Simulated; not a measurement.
System: Li₂Se, space group Fm-3m (No. 225).

Input of the run:
```
crystal:
  lattice:
    - [0.0, 3.0025, 3.0025]
    - [3.0025, 0.0, 3.0025]
    - [3.0025, 3.0025, 0.0]
  atoms:
    - { symbol: Se, position: [0.0, 0.0, 0.0] }
    - { symbol: Li, position: [0.75, 0.75, 0.75] }
    - { symbol: Li, position: [0.25, 0.25, 0.25] }
hamiltonian:
  xc: b3lyp
  pseudopotentials: { kind: paw }
kpoints:
  mp_grid: { grid: [4, 4, 4] }
scf:
  occupations: { method: fixed }
output:
  eigenvalues: true
dielectric:
  method: response
```

Command:
```bash
dft run input.yaml --threads 2 --pin off --max-ram 5632MiB --backend cpu --events-out ev --progress --plain --runs-dir out
```

Computed with an electronic-structure code: Born effective charges by linear response at the zone centre, in units of the proton charge, Cartesian axes of the given cell; plane-wave DFT, no spin polarisation. Level: B3LYP.

k mesh 4×4×4; occupations fixed; potentials built-in PAW; wave cutoff 420 eV; density cutoff 1680 eV; program settings xc grid level 2, xc grid task field_response.

Predict the mean Born effective charge of each atom. The cases: Se; Li 1; Li 2.

The largest in size is that of Se, −1.97 e, and the charges add up to 0.00 e. The charges are isotropic.

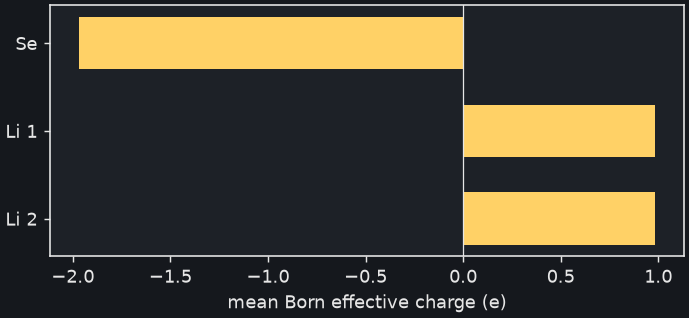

Keep in mind: coarse k mesh; the functional was run on potentials made for another functional.

Run time: the run behind this (3 atoms in its input) needed 21 s (wall time) on 2 threads of Arm Neoverse V1, with a peak memory of 0.8 GiB. The host was shared, and the program was a development build.
